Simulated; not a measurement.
# CH3Al+ (doublet): correlated methods under varied settings

What do other methods and options give for CH3Al+ (doublet) at this geometry, and how long do they take?

The runs use an electronic-structure code, Gaussian basis; the settings change from run to run.

31 further runs of the same task are left out: 2 for a known fault of the program, 17 that didn't finish, 12 set aside as unsound or not needed. Runs told in other sessions of the task aren't counted.

## Step 1: The system

The geometry is a PBE0/def2-TZVP stationary point (not a proven minimum) of the parent state, kept for this charge and spin.

5 atoms, charge 1, spin multiplicity 2.

Atoms are counted from 1 here; the program's logs count them from 0.

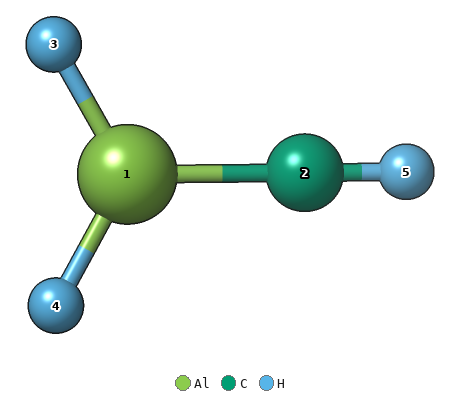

The structure; aluminium green, carbon teal, hydrogen blue; atoms are numbered from 1 in the order of the file.

Coordinates:

```
Al    0.0000    0.0000    0.5743
C     0.0000    0.0000   -1.3152
H     0.0000    1.3820    1.3476
H     0.0000   -1.3820    1.3476
H     0.0000    0.0000   -2.3973
```

## Step 2: CISD/def2-TZVP

Contents of in.yaml:

```yaml
crystal:
  periodic: [false, false, false]
  atoms:
    - {symbol: Al, position_ang: [0.000000, 0.000000, 0.574312]}
    - {symbol: C, position_ang: [0.000000, 0.000000, -1.315163]}
    - {symbol: H, position_ang: [0.000000, 1.382040, 1.347560]}
    - {symbol: H, position_ang: [0.000000, -1.382040, 1.347560]}
    - {symbol: H, position_ang: [0.000000, 0.000000, -2.397288]}
basis:
  gaussian: {orbitals: def2-TZVP}
total_charge: 1
magnetization: {spin_polarized: false, initial_magnetization: 1}
correlation: {active_space: {ras: {orbitals: [4, 1, 75], electrons: 9, max_holes: 2, max_particles: 2}, fixed_orbitals: true}}
```

Command:

```
$ dft run in.yaml --threads 1 --pin off --events-out ev --progress --plain --max-ram 2393MiB
```

What it wrote:

```text
Functional definition: HF
  name "HF"
  cite "Fock, Z. Phys. 61, 126 (1930) doi:10.1007/BF01340294"
  parent pbe
  exchange = exact_x
  correlation = 0
576 factors; integrals over basis functions are off by at most 1.4e-3 eV
mean field evaluation 1: about -7647.2418 eV, gradient 2.0e1 eV
mean field evaluation 2: about -7647.2445 eV, gradient 2.0e1 eV
mean field evaluation 4: about -7649.5946 eV, gradient 2.7e0 eV
mean field evaluation 8: about -7649.6897 eV, gradient 2.5e-1 eV
mean field evaluation 16: about -7645.2219 eV, gradient 1.0e1 eV
mean field evaluation 32: about -7649.3417 eV, gradient 3.5e-1 eV
mean field evaluation 64: about -7645.2219 eV, gradient 1.0e1 eV
mean field -7649.69070820 eV, -281.1209483796 hartree, gradient 3.0e-6 eV, S^2 0.750000; 9 other end points of the search recorded, 0 dependent functions left out
reference -7649.69070820 eV, -281.1209483796 hartree; 11, 10 occupied and 75, 76 virtual orbitals, 576 factors
state -7654.86088596 eV, -281.3109489079 hartree
Total energy: -7654.86088596 eV, -281.3109489079 hartree
```

It took 12 s on 1 thread of Intel Xeon Platinum 8259CL at 2.50GHz, shared host; peak memory 0.27 GiB.

From the report: 66,405 determinants.

## Step 3: CCSD on UHF/cc-pVDZ

in.yaml, as its differences from that of step 2:

```diff
@@ -9,5 +9,7 @@
 basis:
-  gaussian: {orbitals: def2-TZVP}
+  gaussian: {orbitals: cc-pVDZ}
 total_charge: 1
-magnetization: {spin_polarized: false, initial_magnetization: 1}
-correlation: {active_space: {ras: {orbitals: [4, 1, 75], electrons: 9, max_holes: 2, max_particles: 2}, fixed_orbitals: true}}
+magnetization: {spin_polarized: true, initial_magnetization: 1}
+correlation: {method: ccsd, electrons: valence}
+scf: {lower_state_search: light}
+output: {forces: true}
```

Same command.

What it wrote, shortened:

```text
Functional definition: HF
  name "HF"
  cite "Fock, Z. Phys. 61, 126 (1930) doi:10.1007/BF01340294"
  parent pbe
[...]
443 factors; integrals over basis functions are off by at most 9.2e-4 eV
[...]
mean field -7649.26281724 eV, -281.1052236770 hartree, gradient 2.4e-6 eV, S^2 0.760229; 10 other end points of the search recorded, 0 dependent functions left out
determinant -7649.26281724 eV, -281.1052236770 hartree, with singles and doubles -7654.05121212 eV, -281.2811939432 hartree
determinant -7648.87050302 eV, -281.0908063952 hartree, with singles and doubles -7653.52395268 eV, -281.2618175162 hartree
determinant -7647.10019661 eV, -281.0257488347 hartree, with singles and doubles -7651.77818394 eV, -281.1976616981 hartree
determinant -7646.13982529 eV, -280.9904558397 hartree, with singles and doubles -7651.44805441 eV, -281.1855296618 hartree
[...]
reference -7649.26281724 eV, -281.1052236770 hartree; 5, 4 occupied and 36, 37 virtual orbitals, 443 factors
second order -3.66214801 eV of doubles, -0.00000000 eV of singles
cycle   1  -4.79202029 eV  change   -3.7e-6 eV  update   3.7e-6
[...]
cycle   7  -4.79201778 eV  change   -1.3e-7 eV  update   1.1e-7
[...]
Total energy: -7654.05483502 eV, -281.2813270823 hartree
Atom 0 at     0.000000     0.000000     0.574312 Å, force     0.000000     0.000000     2.907933 eV/Å
Atom 1 at     0.000000     0.000000    -1.315163 Å, force    -0.000000     0.000000    -1.046467 eV/Å
Atom 2 at     0.000000     1.382040     1.347560 Å, force    -0.000000     0.183433    -0.471583 eV/Å
Atom 3 at     0.000000    -1.382040     1.347560 Å, force    -0.000000    -0.183433    -0.471583 eV/Å
Atom 4 at     0.000000     0.000000    -2.397288 Å, force     0.000000    -0.000000    -0.918299 eV/Å
Dipole moment:     0.000000    -0.000000    -0.628446 e Å
```

Run time: 7.5 s. Hardware: 1 thread of Intel Xeon Platinum 8259CL at 2.50GHz, shared host.

From the report: ⟨S²⟩ of the determinant 0.760 (pure doublet: 0.75); correlation -4.7920 eV; T1 0.041; largest double amplitude 0.06.

## Step 4: BCCD/def2-SVP

in.yaml, as its differences from that of step 3:

```diff
@@ -9,7 +9,7 @@
 basis:
-  gaussian: {orbitals: cc-pVDZ}
+  gaussian: {orbitals: def2-SVP}
 total_charge: 1
 magnetization: {spin_polarized: true, initial_magnetization: 1}
-correlation: {method: ccsd, electrons: valence}
-scf: {lower_state_search: light}
+hamiltonian: {xc: {name: PBE0}, pseudopotentials: {relativity: none}}
+correlation: {method: bccd, electrons: outside_noble_gas}
 output: {forces: true}
```

Same command.

What it wrote, shortened:

```text
Functional definition: PBE0
  name "PBE0"
  cite "Adamo & Barone, J. Chem. Phys. 110, 6158 (1999) doi:10.1063/1.478522"
  cite "Perdew, Burke & Ernzerhof, Phys. Rev. Lett. 77, 3865 (1996) doi:10.1103/PhysRevLett.77.3865"
  parent pbe
[...]
461 factors; integrals over basis functions are off by at most 1.1e-3 eV
[...]
mean field -7661.89564620 eV, -281.5694715786 hartree, gradient 1.0e-6 eV, S^2 0.888789; 7 other end points of the search recorded, 0 dependent functions left out
6 core orbitals not correlated: weight in the atoms' cores, before any rotation towards them, 1.000 or more for the frozen orbitals, at most 0.000 for the correlated occupied ones
reference -7645.57265467 eV, -280.9696127040 hartree; 5, 4 occupied and 36, 37 virtual orbitals, 461 factors
second order -4.22398880 eV of doubles, -0.29797340 eV of singles
cycle   1  -4.94723690 eV  change   -6.2e-1 eV  update   8.2e-2
[...]
cycle  18  -5.32312135 eV  change    3.7e-8 eV  update   2.5e-7
WARN: these amplitudes may be one of several solutions (largest doubles amplitude 0.06, level shift 1.14 eV)
[...]
Total energy: -7650.89577603 eV, -281.1652338056 hartree
Atom 0 at     0.000000     0.000000     0.574312 Å, force    -0.000000     0.000000     2.920649 eV/Å
Atom 1 at     0.000000     0.000000    -1.315163 Å, force     0.000000    -0.000000    -1.066585 eV/Å
Atom 2 at     0.000000     1.382040     1.347560 Å, force     0.000000     0.059088    -0.548143 eV/Å
Atom 3 at     0.000000    -1.382040     1.347560 Å, force     0.000000    -0.059088    -0.548143 eV/Å
Atom 4 at     0.000000     0.000000    -2.397288 Å, force    -0.000000     0.000000    -0.757777 eV/Å
Dipole moment:    -0.000000    -0.000000    -0.660421 e Å
```

It took 11 s on 1 thread of Intel Xeon Platinum 8259CL at 2.50GHz, shared host.

From the report: ⟨S²⟩ of the determinant 0.889 (pure doublet: 0.75); correlation -5.3231 eV; largest double amplitude 0.06. The report flags that the cluster equations may have other roots.

## Step 5: MRCISD+Q(relaxed)(9,6)/STO-3G

Contents of in.yaml:

```yaml
crystal:
  periodic: [false, false, false]
  atoms:
    - {symbol: Al, position_ang: [0.000000, 0.000000, 0.574312]}
    - {symbol: C, position_ang: [0.000000, 0.000000, -1.315163]}
    - {symbol: H, position_ang: [0.000000, 1.382040, 1.347560]}
    - {symbol: H, position_ang: [0.000000, -1.382040, 1.347560]}
    - {symbol: H, position_ang: [0.000000, 0.000000, -2.397288]}
basis:
  gaussian: {orbitals: STO-3G}
total_charge: 1
magnetization: {spin_polarized: false, initial_magnetization: 1}
correlation: {method: fic_mrcisd_q_relaxed, electrons: outside_noble_gas, active_space: {window: {electrons: 9, orbitals: 6}}}
accuracy: high
```

The command is unchanged.

What it wrote, shortened:

```text
Functional definition: HF
  name "HF"
  cite "Fock, Z. Phys. 61, 126 (1930) doi:10.1007/BF01340294"
  parent pbe
[...]
288 factors; integrals over basis functions are off by at most 1.2e-8 eV
[...]
mean field -7559.58897136 eV, -277.8097706240 hartree, gradient 4.2e-8 eV, S^2 0.750000; 6 other end points of the search recorded, 0 dependent functions left out
reference -7559.58897136 eV, -277.8097706240 hartree; 11, 10 occupied and 6, 7 virtual orbitals, 288 factors
state -7559.94124895 eV, -277.8227165866 hartree
contracted CI cycle   1: correlation 0.00000000 eV, 0.0000000000 hartree, residual 8.64e0 eV
contracted CI cycle   2: correlation -1.85453518 eV, -0.0681529110 hartree, residual 2.05e0 eV
contracted CI cycle   3: correlation -1.98413137 eV, -0.0729154830 hartree, residual 9.21e-1 eV
contracted CI cycle   4: correlation -2.00758458 eV, -0.0737773724 hartree, residual 3.80e-1 eV
[...]
contracted CI cycle   9: correlation -2.01379907 eV, -0.0740057509 hartree, residual 3.91e-3 eV
contracted CI cycle  10: correlation -2.01379948 eV, -0.0740057660 hartree, residual 1.38e-3 eV
contracted CI cycle  11: correlation -2.01379953 eV, -0.0740057678 hartree, residual 5.66e-4 eV
contracted CI cycle  12: correlation -2.01379954 eV, -0.0740057681 hartree, residual 1.94e-4 eV
contracted CI cycle  13: correlation -2.01379954 eV, -0.0740057682 hartree, residual 6.12e-5 eV
contracted CI cycle  14: correlation -2.01379954 eV, -0.0740057682 hartree, residual 2.36e-5 eV
contracted CI cycle  15: correlation -2.01379954 eV, -0.0740057682 hartree, residual 7.87e-6 eV
contracted CI cycle  16: correlation -2.01379954 eV, -0.0740057682 hartree, residual 2.86e-6 eV
contracted CI cycle  17: correlation -2.01379954 eV, -0.0740057682 hartree, residual 1.26e-6 eV
state -7559.94124895 eV, -277.8227165866 hartree; corrected -7562.08487505 eV, -277.9014933928 hartree
Total energy: -7562.08487505 eV, -277.9014933928 hartree
```

It took 0.99 s on 1 thread of Intel Xeon Platinum 8259CL at 2.50GHz, shared host.

From the report: 17 determinants; active occupations 2.00, 2.00, 2.00, 1.98, 1.00, 0.03.

## Step 6: CCSD on ROHF/def2-mTZVP

in.yaml, as its differences from that of step 5:

```diff
@@ -9,6 +9,7 @@
 basis:
-  gaussian: {orbitals: STO-3G}
+  gaussian: {orbitals: def2-mTZVP}
 total_charge: 1
 magnetization: {spin_polarized: false, initial_magnetization: 1}
-correlation: {method: fic_mrcisd_q_relaxed, electrons: outside_noble_gas, active_space: {window: {electrons: 9, orbitals: 6}}}
+correlation: {method: ccsd, electrons: all}
 accuracy: high
+output: {forces: true}
```

Same command.

What it wrote, shortened:

```text
Functional definition: HF
  name "HF"
  cite "Fock, Z. Phys. 61, 126 (1930) doi:10.1007/BF01340294"
  parent pbe
[...]
962 factors; integrals over basis functions are off by at most 3.7e-9 eV
[...]
mean field -7649.37914206 eV, -281.1094985354 hartree, gradient 8.2e-8 eV, S^2 0.750000; 6 other end points of the search recorded, 0 dependent functions left out
[...]
determinant -7649.37914206 eV, -281.1094985354 hartree, with singles and doubles -7656.13518133 eV, -281.3577783990 hartree
determinant -7648.99601399 eV, -281.0954188382 hartree, with singles and doubles -7655.62432318 eV, -281.3390047082 hartree
determinant -7649.37914206 eV, -281.1094985354 hartree, with singles and doubles -7656.18430803 eV, -281.3595837721 hartree
determinant -7648.99601399 eV, -281.0954188382 hartree, with singles and doubles -7655.65047991 eV, -281.3399659503 hartree
reference -7649.37914206 eV, -281.1094985354 hartree; 11, 10 occupied and 39, 40 virtual orbitals, 962 factors
second order -5.67707051 eV of doubles, -0.06912427 eV of singles
cycle   1  -6.80516474 eV  change    1.2e-6 eV  update   4.1e-6
[...]
cycle  18  -6.80516256 eV  change  -6.8e-10 eV  update  3.9e-10
[...]
Total energy: -7656.18430463 eV, -281.3595836469 hartree
Atom 0 at     0.000000     0.000000     0.574312 Å, force     0.000000     0.000000     2.436229 eV/Å
Atom 1 at     0.000000     0.000000    -1.315163 Å, force    -0.000000     0.000000    -1.270590 eV/Å
Atom 2 at     0.000000     1.382040     1.347560 Å, force     0.000000     0.249771    -0.411944 eV/Å
Atom 3 at     0.000000    -1.382040     1.347560 Å, force    -0.000000    -0.249771    -0.411944 eV/Å
Atom 4 at     0.000000     0.000000    -2.397288 Å, force     0.000000    -0.000000    -0.341750 eV/Å
Dipole moment:    -0.000000    -0.000000    -0.602506 e Å
```

Run time: 30 s. Hardware: 1 thread of Intel Xeon Platinum 8259CL at 2.50GHz, shared host; peak memory 0.37 GiB.

From the report: correlation -6.8052 eV; T1 0.032; largest double amplitude 0.07.

## Step 7: All runs side by side

Where basis and cores are those of an earlier UCCSDT(Q)/cc-pVDZ run (-7654.2328 eV), and the records show the same count of frozen orbitals and kind of state, the miss against it is given; a blank cell means that this couldn't be shown. † marks a result that the program doubts.

| level | correlated | functions | energy (eV) | from UCCSDT(Q) (meV) | time |
| --- | --- | --- | --- | --- | --- |
| CISD/def2-TZVP | valence | 86 | -7654.8609 |  | 12 s |
| CCSD on UHF/cc-pVDZ | valence | 47 | -7654.0548 | 178.0 | 7.5 s |
| BCCD/def2-SVP (on PBE0 orbitals) † | outside noble gas | 47 | -7650.8958 |  | 11 s |
| MRCISD+Q(relaxed)(9,6)/STO-3G | outside noble gas | 17 | -7562.0849 |  | 0.99 s |
| CCSD on ROHF/def2-mTZVP | all | 50 | -7656.1843 |  | 30 s |

## Step 8: Results

```
quantity                                  value
    runs                                      5
quickest  MRCISD+Q(relaxed)(9,6)/STO-3G, 0.99 s
 slowest          CCSD on ROHF/def2-mTZVP, 30 s
```

**Reading.** Total energies in different bases, with other cores or another treatment of relativity can't be set against each other. CCSD on ROHF/def2-mTZVP took 30 times as long as MRCISD+Q(relaxed)(9,6)/STO-3G; the jobs differ in more than the method.
